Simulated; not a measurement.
**NH3− (doublet): one geometry, many settings**

What do other methods and options give for NH3− (doublet) at this geometry, and how long do they take?

The runs use an electronic-structure code, Gaussian basis; the settings change from run to run.

26 further runs of the same task are left out: 7 for a known fault of the program, 9 that didn't finish, 10 set aside as unsound or not needed. Runs told in other sessions of the task aren't counted.

## (1) What is computed

The geometry is a PBE0/def2-TZVPD stationary point (not a proven minimum).

4 atoms, charge -1, spin multiplicity 2.

Atoms are counted from 1 here; the program's logs count them from 0.

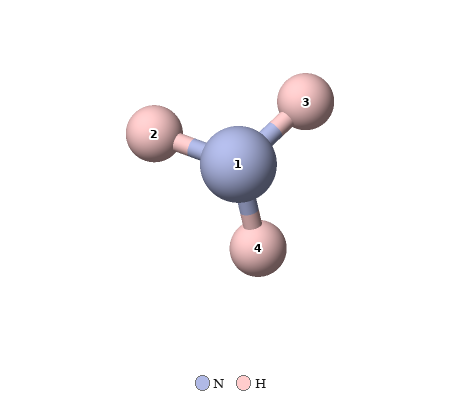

The structure; nitrogen light blue, hydrogen pink; atoms are numbered from 1 in the order of the file.

As a file:

```xyz
4
H3N
N     0.0020    0.0026   -0.0714
H     0.9311   -0.0026    0.3573
H    -0.4883    0.7975    0.3467
H    -0.4704   -0.8308    0.2884
```

## (2) CCSD on ROHF/STO-3G

The input, in.yaml:

```yaml
crystal:
  periodic: [false, false, false]
  atoms:
    - {symbol: N, position_ang: [0.001986, 0.002583, -0.071414]}
    - {symbol: H, position_ang: [0.931127, -0.002562, 0.357291]}
    - {symbol: H, position_ang: [-0.488328, 0.797474, 0.346746]}
    - {symbol: H, position_ang: [-0.470402, -0.830804, 0.288354]}
basis:
  gaussian: {orbitals: STO-3G}
total_charge: -1
magnetization: {spin_polarized: false, initial_magnetization: 1}
correlation: {method: ccsd, electrons: valence}
```

The run is started by

```sh
$ dft run in.yaml --threads 1 --pin off --events-out ev --progress --plain --max-ram 2393MiB
```

What it wrote:

```text
Functional definition: HF
  name "HF"
  cite "Fock, Z. Phys. 61, 126 (1930) doi:10.1007/BF01340294"
  parent pbe
  exchange = exact_x
  correlation = 0
100 factors; integrals over basis functions are off by at most 7.4e-6 eV
mean field evaluation 1: about -1492.1432 eV, gradient 4.7e0 eV
mean field evaluation 2: about -1492.2949 eV, gradient 4.7e0 eV
mean field evaluation 4: about -1492.3865 eV, gradient 5.2e-2 eV
mean field evaluation 8: about -1492.3865 eV, gradient 5.4e-6 eV
mean field evaluation 16: about -1492.2180 eV, gradient 2.6e0 eV
mean field evaluation 32: about -1490.3876 eV, gradient 1.3e0 eV
mean field evaluation 64: about -1490.3875 eV, gradient 5.0e-4 eV
mean field -1492.38648599 eV, -54.8441917842 hartree, gradient 5.4e-6 eV, S^2 0.750000; 4 other end points of the search recorded, 0 dependent functions left out
determinant -1492.38648599 eV, -54.8441917842 hartree, with singles and doubles -1494.09788664 eV, -54.9070845983 hartree
determinant -1490.39116595 eV, -54.7708651253 hartree, with singles and doubles -1492.03406995 eV, -54.8312407337 hartree
determinant -1490.38748529 eV, -54.7707298634 hartree, with singles and doubles -1492.03290989 eV, -54.8311981021 hartree
1 core orbitals not correlated: weight in the atoms' cores, before any rotation towards them, 1.000 or more for the frozen orbitals, at most 0.000 for the correlated occupied ones
reference -1492.38648599 eV, -54.8441917842 hartree; 5, 4 occupied and 2, 3 virtual orbitals, 100 factors
second order -1.13470316 eV of doubles, -0.01945298 eV of singles
cycle   1  -1.71163029 eV  change   -2.3e-4 eV  update   5.1e-5
cycle   2  -1.71178914 eV  change   -1.6e-4 eV  update   2.6e-5
cycle   3  -1.71178767 eV  change    1.5e-6 eV  update   7.4e-6
Total energy: -1494.09827366 eV, -54.9070988209 hartree
```

Run time: 0.27 s. Hardware: 1 thread of Intel Xeon at 2.80GHz, shared host.

From the report: correlation -1.7118 eV; T1 0.010; largest double amplitude 0.07.

## (3) NEVPT2(5,7)/6-31G*

Changes to in.yaml since step 2:

```diff
@@ -8,5 +8,5 @@
 basis:
-  gaussian: {orbitals: STO-3G}
+  gaussian: {orbitals: "6-31G*"}
 total_charge: -1
 magnetization: {spin_polarized: false, initial_magnetization: 1}
-correlation: {method: ccsd, electrons: valence}
+correlation: {method: sc_nevpt2, electrons: outside_noble_gas, active_space: {window: {electrons: 5, orbitals: 7}}}
```

Launched as before.

What it wrote:

```text
Functional definition: HF
  name "HF"
  cite "Fock, Z. Phys. 61, 126 (1930) doi:10.1007/BF01340294"
  parent pbe
  exchange = exact_x
  correlation = 0
234 factors; integrals over basis functions are off by at most 5.7e-4 eV
mean field evaluation 1: about -1522.4858 eV, gradient 1.4e1 eV
mean field evaluation 2: about -1522.4878 eV, gradient 1.4e1 eV
mean field evaluation 4: about -1523.1031 eV, gradient 1.7e0 eV
mean field evaluation 8: about -1523.1123 eV, gradient 4.9e-5 eV
a density is far from that of the atoms, so the factors are made again for it
251 factors; integrals over basis functions are off by at most 2.2e-4 eV
mean field evaluation 16: about -1523.1124 eV, gradient 1.6e-6 eV
mean field -1523.11239247 eV, -55.9733480205 hartree, gradient 1.6e-6 eV, S^2 0.750000; 1 other end points of the search recorded, 0 dependent functions left out
reference -1523.11239247 eV, -55.9733480205 hartree; 6, 5 occupied and 15, 16 virtual orbitals, 251 factors
state -1524.67458143 eV, -56.0307574059 hartree
state -1524.67458143 eV, -56.0307574059 hartree; corrected -1528.18610700 eV, -56.1598035904 hartree
Total energy: -1528.18610700 eV, -56.1598035904 hartree
```

It took 4.4 s on 1 thread of Intel Xeon at 2.80GHz, shared host.

From the report: 735 determinants; active occupations 1.98, 1.97, 1.00, 0.02, 0.02, 0.01, 0.00.

## (4) MRCISD+Q(7,4)/cc-pVDZ

Changes to in.yaml since step 3:

```diff
@@ -8,5 +8,7 @@
 basis:
-  gaussian: {orbitals: "6-31G*"}
+  gaussian: {orbitals: cc-pVDZ}
 total_charge: -1
 magnetization: {spin_polarized: false, initial_magnetization: 1}
-correlation: {method: sc_nevpt2, electrons: outside_noble_gas, active_space: {window: {electrons: 5, orbitals: 7}}}
+hamiltonian: {pseudopotentials: {relativity: none}}
+correlation: {method: fic_mrcisd_q, electrons: all, active_space: {window: {electrons: 7, orbitals: 4}, states: [{multiplicity: 2, weights: [1, 1, 0.5, 1]}]}}
+scf: {lower_state_search: off}
```

Launched as before.

What it wrote, cut to the lines that bear on the results:

```text
Functional definition: HF
  name "HF"
  cite "Fock, Z. Phys. 61, 126 (1930) doi:10.1007/BF01340294"
  parent pbe
[...]
544 factors; integrals over basis functions are off by at most 1.4e-7 eV
[...]
mean field -1524.27704826 eV, -56.0161483315 hartree, gradient 1.5e-6 eV, S^2 0.750000; 0 other end points of the search recorded, 0 dependent functions left out
reference -1524.27704826 eV, -56.0161483315 hartree; 6, 5 occupied and 23, 24 virtual orbitals, 544 factors
state -1523.81225110 eV, -55.9990673509 hartree
state -1517.58555055 eV, -55.7702403263 hartree
state -1512.66773242 eV, -55.5895138434 hartree
state -1512.66773170 eV, -55.5895138171 hartree
contracted CI cycle   1: correlation 0.00000000 eV, 0.0000000000 hartree, residual 2.51e1 eV
contracted CI cycle   2: correlation -5.79153360 eV, -0.2128349341 hartree, residual 4.66e0 eV
[...]
contracted CI cycle  17: correlation -5.84022493 eV, -0.2146243075 hartree, residual 1.10e-3 eV
contracted CI cycle  18: correlation -5.84022495 eV, -0.2146243082 hartree, residual 3.83e-4 eV
contracted CI cycle  19: correlation -5.84022495 eV, -0.2146243083 hartree, residual 2.20e-4 eV
contracted CI cycle  20: correlation -5.84022495 eV, -0.2146243083 hartree, residual 1.73e-4 eV
contracted CI cycle  21: correlation -5.84022495 eV, -0.2146243083 hartree, residual 6.28e-5 eV
state -1512.66773242 eV, -55.5895138434 hartree; corrected -1519.30075410 eV, -55.8332728941 hartree
state -1512.66773170 eV, -55.5895138171 hartree; corrected -1519.30075338 eV, -55.8332728678 hartree
an earlier search ended where averaged states of different weights were degenerate, so these states were given the mean of their weights and the orbitals were optimised with it
Total energy: -1523.83443325 eV, -55.9998825297 hartree
Checks for a lower state left out: stability, starts, cluster_reference, orbital_swaps, neighbouring_geometries, increment
```

Run time: 1.5 s. Hardware: 1 thread of Intel Xeon at 2.80GHz, shared host.

From the report: 3 determinants; active occupations (of the averaged states) 1.79, 1.79, 1.71, 1.71.

## (5) BCCD(T) on ROHF/6-31G*

The input, in.yaml:

```yaml
crystal:
  periodic: [false, false, false]
  atoms:
    - {symbol: N, position_ang: [0.001986, 0.002583, -0.071414]}
    - {symbol: H, position_ang: [0.931127, -0.002562, 0.357291]}
    - {symbol: H, position_ang: [-0.488328, 0.797474, 0.346746]}
    - {symbol: H, position_ang: [-0.470402, -0.830804, 0.288354]}
basis:
  gaussian: {orbitals: "6-31G*"}
total_charge: -1
magnetization: {spin_polarized: false, initial_magnetization: 1}
correlation: {method: bccd_t, electrons: outside_noble_gas}
output: {forces: true}
```

Same command.

What it wrote, cut to the lines that bear on the results:

```text
Functional definition: HF
  name "HF"
  cite "Fock, Z. Phys. 61, 126 (1930) doi:10.1007/BF01340294"
  parent pbe
[...]
234 factors; integrals over basis functions are off by at most 5.7e-4 eV
[...]
a density is far from that of the atoms, so the factors are made again for it
251 factors; integrals over basis functions are off by at most 2.2e-4 eV
[...]
mean field -1523.11239247 eV, -55.9733480205 hartree, gradient 1.6e-6 eV, S^2 0.750000; 2 other end points of the search recorded, 0 dependent functions left out
determinant -1523.11239247 eV, -55.9733480205 hartree, with singles and doubles -1528.55595233 eV, -56.1733951556 hartree
determinant -1520.48106217 eV, -55.8766484156 hartree, with singles and doubles -1525.88265017 eV, -56.0751531134 hartree
1 core orbitals not correlated: weight in the atoms' cores, before any rotation towards them, 1.000 or more for the frozen orbitals, at most 0.000 for the correlated occupied ones
reference -1523.11239247 eV, -55.9733480205 hartree; 5, 4 occupied and 15, 16 virtual orbitals, 251 factors
second order -5.04676300 eV of doubles, -0.03312361 eV of singles
cycle   1  -5.44127084 eV  change    2.3e-3 eV  update   3.0e-3
[...]
cycle   8  -5.44013150 eV  change   -2.3e-7 eV  update   9.7e-7
perturbative correction -0.10620046 eV, -0.0039027950 hartree
[...]
Total energy: -1528.65872443 eV, -56.1771719609 hartree
Atom 0 at     0.001986     0.002583    -0.071414 Å, force     0.088821     0.115496    -3.193406 eV/Å
Atom 1 at     0.931127    -0.002562     0.357291 Å, force     1.717137    -0.021034     1.113683 eV/Å
Atom 2 at    -0.488328     0.797474     0.346746 Å, force    -0.919629     1.465106     1.094096 eV/Å
Atom 3 at    -0.470402    -0.830804     0.288354 Å, force    -0.886329    -1.559568     0.985627 eV/Å
Dipole moment:    -0.000815    -0.001059     0.029283 e Å
```

Run time: 1 s. Hardware: 1 thread of Intel Xeon at 2.80GHz, shared host.

From the report: correlation -5.5463 eV; largest double amplitude 0.05.

## (6) CCSD on UHF/def2-TZVP

Changes to in.yaml since step 5:

```diff
@@ -8,6 +8,5 @@
 basis:
-  gaussian: {orbitals: "6-31G*"}
+  gaussian: {orbitals: def2-TZVP}
 total_charge: -1
-magnetization: {spin_polarized: false, initial_magnetization: 1}
-correlation: {method: bccd_t, electrons: outside_noble_gas}
-output: {forces: true}
+magnetization: {spin_polarized: true, initial_magnetization: 1}
+correlation: {method: ccsd, electrons: all}
```

Launched as before.

What it wrote, cut to the lines that bear on the results:

```text
Functional definition: HF
  name "HF"
  cite "Fock, Z. Phys. 61, 126 (1930) doi:10.1007/BF01340294"
  parent pbe
[...]
347 factors; integrals over basis functions are off by at most 1.2e-3 eV
[...]
a density is far from that of the atoms, so the factors are made again for it
363 factors; integrals over basis functions are off by at most 1.2e-3 eV
[...]
mean field -1526.40973616 eV, -56.0945231663 hartree, gradient 2.5e-6 eV, S^2 0.753719; 3 other end points of the search recorded, 0 dependent functions left out
determinant -1526.40973616 eV, -56.0945231663 hartree, with singles and doubles -1533.84472343 eV, -56.3677539089 hartree
determinant -1524.13766053 eV, -56.0110259270 hartree, with singles and doubles -1531.49261447 eV, -56.2813154989 hartree
determinant -1524.12753201 eV, -56.0106537107 hartree, with singles and doubles -1531.49065819 eV, -56.2812436068 hartree
reference -1526.40973616 eV, -56.0945231663 hartree; 6, 5 occupied and 43, 44 virtual orbitals, 363 factors
second order -7.09144626 eV of doubles, -0.00000000 eV of singles
cycle   1  -7.41825647 eV  change   -6.5e-1 eV  update   1.3e-2
[...]
cycle   8  -7.43178053 eV  change    5.2e-6 eV  update   3.9e-6
Total energy: -1533.84151669 eV, -56.3676360634 hartree
```

Wall time 2 s (1 thread of Intel Xeon at 2.80GHz, shared host).

From the report: ⟨S²⟩ of the determinant 0.754 (pure doublet: 0.75); correlation -7.4318 eV; T1 0.009; largest double amplitude 0.05.

## (7) MRCISD+Q(relaxed)(3,4)/def2-SVP

Changes to in.yaml since step 6:

```diff
@@ -8,5 +8,6 @@
 basis:
-  gaussian: {orbitals: def2-TZVP}
+  gaussian: {orbitals: def2-SVP}
 total_charge: -1
-magnetization: {spin_polarized: true, initial_magnetization: 1}
-correlation: {method: ccsd, electrons: all}
+magnetization: {spin_polarized: false, initial_magnetization: 1}
+correlation: {method: fic_mrcisd_q_relaxed, electrons: outside_noble_gas, active_space: {window: {electrons: 3, orbitals: 4}, states: [{multiplicity: 2, weights: [0.5, 1]}]}}
+accuracy: high
```

The command is unchanged.

What it wrote, cut to the lines that bear on the results:

```text
Functional definition: HF
  name "HF"
  cite "Fock, Z. Phys. 61, 126 (1930) doi:10.1007/BF01340294"
  parent pbe
[...]
620 factors; integrals over basis functions are off by at most 2.6e-9 eV
[...]
mean field -1523.23525881 eV, -55.9778632755 hartree, gradient 6.1e-9 eV, S^2 0.750000; 0 other end points of the search recorded, 0 dependent functions left out
reference -1523.23525881 eV, -55.9778632755 hartree; 6, 5 occupied and 23, 24 virtual orbitals, 620 factors
state -1523.73133300 eV, -55.9960936655 hartree
state -1521.25299125 eV, -55.9050162861 hartree
contracted CI cycle   1: correlation 0.00000000 eV, 0.0000000000 hartree, residual 2.29e1 eV
contracted CI cycle   2: correlation -5.04164419 eV, -0.1852770065 hartree, residual 3.96e0 eV
contracted CI cycle   3: correlation -5.21388525 eV, -0.1916067489 hartree, residual 1.04e0 eV
[...]
contracted CI cycle  12: correlation -5.19068241 eV, -0.1907540602 hartree, residual 6.45e-4 eV
contracted CI cycle  13: correlation -5.19068242 eV, -0.1907540604 hartree, residual 2.05e-4 eV
contracted CI cycle  14: correlation -5.19068242 eV, -0.1907540604 hartree, residual 7.36e-5 eV
contracted CI cycle  15: correlation -5.19068242 eV, -0.1907540604 hartree, residual 2.81e-5 eV
contracted CI cycle  16: correlation -5.19068242 eV, -0.1907540604 hartree, residual 1.38e-5 eV
contracted CI cycle  17: correlation -5.19068242 eV, -0.1907540604 hartree, residual 4.71e-6 eV
contracted CI cycle  18: correlation -5.19068242 eV, -0.1907540604 hartree, residual 3.55e-6 eV
contracted CI cycle  19: correlation -5.19068242 eV, -0.1907540604 hartree, residual 2.65e-6 eV
contracted CI cycle  20: correlation -5.19068242 eV, -0.1907540604 hartree, residual 1.79e-6 eV
state -1521.25299125 eV, -55.9050162861 hartree; corrected -1526.76552383 eV, -56.1075981219 hartree
Total energy: -1527.60568391 eV, -56.1384734356 hartree
```

It took 1.7 s on 1 thread of Intel Xeon at 2.80GHz, shared host.

From the report: 24 determinants; active occupations (of the averaged states) 1.98, 0.67, 0.34, 0.01.

## (8) HF (UHF)/6-31++G**

The input, in.yaml:

```yaml
crystal:
  periodic: [false, false, false]
  atoms:
    - {symbol: N, position_ang: [0.001986, 0.002583, -0.071414]}
    - {symbol: H, position_ang: [0.931127, -0.002562, 0.357291]}
    - {symbol: H, position_ang: [-0.488328, 0.797474, 0.346746]}
    - {symbol: H, position_ang: [-0.470402, -0.830804, 0.288354]}
basis:
  gaussian: {orbitals: "6-31++G**"}
total_charge: -1
magnetization: {spin_polarized: true, initial_magnetization: 1}
hamiltonian: {xc: hf}
scf: {lower_state_search: off}
output: {forces: true, orbitals: {seedname: orbitals}}
```

Launched as before.

What it wrote, cut to the lines that bear on the results:

```text
Functional definition: HF
  name "HF"
  cite "Fock, Z. Phys. 61, 126 (1930) doi:10.1007/BF01340294"
  parent pbe
[...]
350 factors; integrals over basis functions are off by at most 9.3e-4 eV
[...]
mean field -1528.13571747 eV, -56.1579518094 hartree, gradient 9.6e-6 eV, S^2 0.750730; 0 other end points of the search recorded, 0 dependent functions left out
[...]
reference -1528.13571747 eV, -56.1579518094 hartree; 6, 5 occupied and 31, 32 virtual orbitals, 350 factors
Total energy: -1528.13571747 eV, -56.1579518094 hartree
Atom 0 at     0.001986     0.002583    -0.071414 Å, force    -0.024171    -0.031434     0.869073 eV/Å
Atom 1 at     0.931127    -0.002562     0.357291 Å, force    -0.681781     0.003580    -0.309128 eV/Å
Atom 2 at    -0.488328     0.797474     0.346746 Å, force     0.359551    -0.583337    -0.301391 eV/Å
Atom 3 at    -0.470402    -0.830804     0.288354 Å, force     0.346401     0.611191    -0.258554 eV/Å
Dipole moment:     0.005673     0.007378    -0.203982 e Å
Checks for a lower state left out: stability, starts, cluster_reference, orbital_swaps, neighbouring_geometries, increment
```

Wall time 0.24 s (1 thread of Intel Xeon at 2.80GHz, shared host).

From the report: ⟨S²⟩ of the determinant 0.751 (pure doublet: 0.75).

## (9) CISD/aug-cc-pVDZ

The input, in.yaml:

```yaml
crystal:
  periodic: [false, false, false]
  atoms:
    - {symbol: N, position_ang: [0.001986, 0.002583, -0.071414]}
    - {symbol: H, position_ang: [0.931127, -0.002562, 0.357291]}
    - {symbol: H, position_ang: [-0.488328, 0.797474, 0.346746]}
    - {symbol: H, position_ang: [-0.470402, -0.830804, 0.288354]}
basis:
  gaussian: {orbitals: aug-cc-pVDZ}
total_charge: -1
magnetization: {spin_polarized: false, initial_magnetization: 1}
correlation: {active_space: {ras: {orbitals: [4, 1, 44], electrons: 9, max_holes: 2, max_particles: 2}, fixed_orbitals: true}}
scf: {lower_state_search: off}
```

Same command.

What it wrote:

```text
Functional definition: HF
  name "HF"
  cite "Fock, Z. Phys. 61, 126 (1930) doi:10.1007/BF01340294"
  parent pbe
  exchange = exact_x
  correlation = 0
these checks for a lower state are left out or cut short: stability, starts, cluster_reference, orbital_swaps, neighbouring_geometries, increment
479 factors; integrals over basis functions are off by at most 7.5e-4 eV
mean field evaluation 1: about -1527.0185 eV, gradient 2.0e1 eV
mean field evaluation 2: about -1527.0190 eV, gradient 2.0e1 eV
mean field evaluation 4: about -1528.4225 eV, gradient 2.1e0 eV
mean field evaluation 8: about -1528.4470 eV, gradient 2.6e-4 eV
mean field -1528.44704968 eV, -56.1693930571 hartree, gradient 1.2e-6 eV, S^2 0.750000; 0 other end points of the search recorded, 0 dependent functions left out
reference -1528.44704968 eV, -56.1693930571 hartree; 6, 5 occupied and 44, 45 virtual orbitals, 479 factors
state -1534.19193571 eV, -56.3805137245 hartree
Total energy: -1534.19193571 eV, -56.3805137245 hartree
Checks for a lower state left out: stability, starts, cluster_reference, orbital_swaps, neighbouring_geometries, increment
```

Run time: 2.6 s. Hardware: 1 thread of Intel Xeon at 2.80GHz, shared host.

From the report: 41,517 determinants.

## (10) CCSDT/def2-mTZVP

The input, in.yaml:

```yaml
crystal:
  periodic: [false, false, false]
  atoms:
    - {symbol: N, position_ang: [0.001986, 0.002583, -0.071414]}
    - {symbol: H, position_ang: [0.931127, -0.002562, 0.357291]}
    - {symbol: H, position_ang: [-0.488328, 0.797474, 0.346746]}
    - {symbol: H, position_ang: [-0.470402, -0.830804, 0.288354]}
basis:
  gaussian: {orbitals: def2-mTZVP}
total_charge: -1
magnetization: {spin_polarized: false, initial_magnetization: 1}
hamiltonian: {xc: {name: PBE}}
correlation: {method: ccsdt, electrons: valence}
accuracy: high
```

Launched as before.

What it wrote, cut to the lines that bear on the results:

```text
Functional definition: PBE
  name "PBE"
  cite "Perdew, Burke & Ernzerhof, Phys. Rev. Lett. 77, 3865 (1996) doi:10.1103/PhysRevLett.77.3865"
  parent pbe
[...]
503 factors; integrals over basis functions are off by at most 6.4e-9 eV
[...]
mean field -1534.87448351 eV, -56.4055968936 hartree, gradient 1.3e-8 eV, S^2 0.750000; 0 other end points of the search recorded, 0 dependent functions left out
1 core orbitals not correlated: weight in the atoms' cores, before any rotation towards them, 1.000 or more for the frozen orbitals, at most 0.000 for the correlated occupied ones
reference -1525.86768428 eV, -56.0746031269 hartree; 5, 4 occupied and 22, 23 virtual orbitals, 503 factors
second order -5.54930371 eV of doubles, -0.19242887 eV of singles
cycle   1  -5.72585025 eV  change    1.1e-2 eV  update   5.8e-2
[...]
cycle  20  -6.07174593 eV  change   6.3e-10 eV  update  7.2e-10
Total energy: -1531.93943021 eV, -56.2977356742 hartree
```

Run time: 4.4 s. Hardware: 1 thread of Intel Xeon at 2.80GHz, shared host.

From the report: correlation -6.0717 eV; T1 0.011; largest double amplitude 0.05. The orbitals are Kohn-Sham ones, so correlation energy and T1 don't compare with those on Hartree-Fock orbitals.

## (11) The runs in one table

Where basis and cores are those of an earlier UCCSDT(Q)/aug-cc-pVDZ run (-1534.6990 eV), and the records show the same count of frozen orbitals and kind of state, the miss against it is given; a blank cell means that this couldn't be shown.

| level | correlated | functions | energy (eV) | from UCCSDT(Q) (meV) | time |
| --- | --- | --- | --- | --- | --- |
| CCSD on ROHF/STO-3G | valence | 8 | -1494.0983 |  | 0.27 s |
| NEVPT2(5,7)/6-31G* | outside noble gas | 21 | -1528.1861 |  | 4.4 s |
| MRCISD+Q(7,4)/cc-pVDZ (mean of several states) | all | 29 | -1523.8344 |  | 1.5 s |
| BCCD(T) on ROHF/6-31G* | outside noble gas | 21 | -1528.6587 |  | 1 s |
| CCSD on UHF/def2-TZVP | all | 49 | -1533.8415 |  | 2 s |
| MRCISD+Q(relaxed)(3,4)/def2-SVP (mean of several states) | outside noble gas | 29 | -1527.6057 |  | 1.7 s |
| HF (UHF)/6-31++G** |  | 37 | -1528.1357 |  | 0.24 s |
| CISD/aug-cc-pVDZ | outside noble gas | 50 | -1534.1919 | 507.1 | 2.6 s |
| CCSDT/def2-mTZVP (on PBE orbitals) | valence | 28 | -1531.9394 |  | 4.4 s |

## (12) Results

```
quantity                       value
    runs                           9
quickest  HF (UHF)/6-31++G**, 0.24 s
 slowest   NEVPT2(5,7)/6-31G*, 4.4 s
```

**Reading.** Total energies in different bases, with other cores or another treatment of relativity can't be set against each other. NEVPT2(5,7)/6-31G* took 18 times as long as HF (UHF)/6-31++G**; the jobs differ in more than the method.

The anion's highest level is positive in at least one run, so there the basis alone may hold the extra electron.
